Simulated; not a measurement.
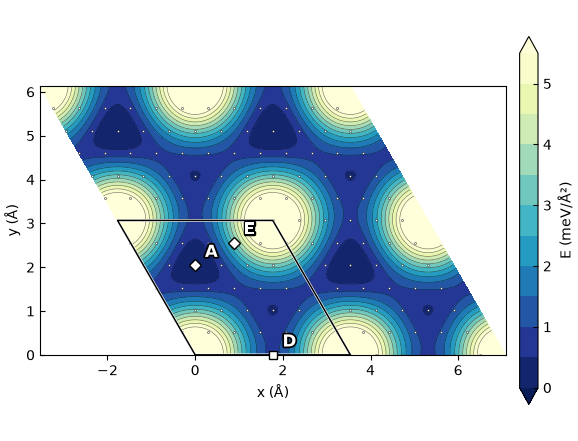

A bilayer of two PtS₂ sheets (1T type) (6 atoms in the cell). The upper layer of a bilayer is slid over the lower one; relaxed at each slide: nothing; the origin of the map has S4 above S3; the distance between the facing planes is held at 3.29 Å. Places are given modulo a cell vector. The map is drawn in real space over the plane of the slide. The grid has 6 × 6 points; 10 points were computed and 26 follow by symmetry. All energies are given in meV/Å² relative to the lowest grid point. At a held distance the lowest stacking need not be the one that binds best once the distance relaxes. Method: DFT PBE+D3(BJ), scalar-relativistic, plane waves, PAW. Settings: cutoff 420 eV, k-mesh 9×9×1, gaussian smearing 0.05 eV, no spin polarisation.

The picture shows filled contours, dots at the grid points, the outline of one cell of the 2 × 2 shown, one colour for all values above the top of the scale, lettered points. Between grid points the surface is interpolated.

### What kind of point is each of A, D, E: minimum, saddle, maximum or slope?

A: minimum; D: saddle point; E: on a slope. (In these two coordinates alone; a stationary point may lie a little off the grid point.)

### Rank the lettered points by energy, lowest first.

A (0.00 meV/Å²), D (0.86 meV/Å²), E (3.12 meV/Å²).

The run behind this (6 atoms in its input) took 4.8 min on one thread of AMD EPYC 7R43 (Zen 3). Command: `dft run input.yaml --threads 1 --pin off --max-ram 3072MiB --backend cpu --events-out ev --progress --plain --runs-dir out`. The host was shared, and the program was a development build.
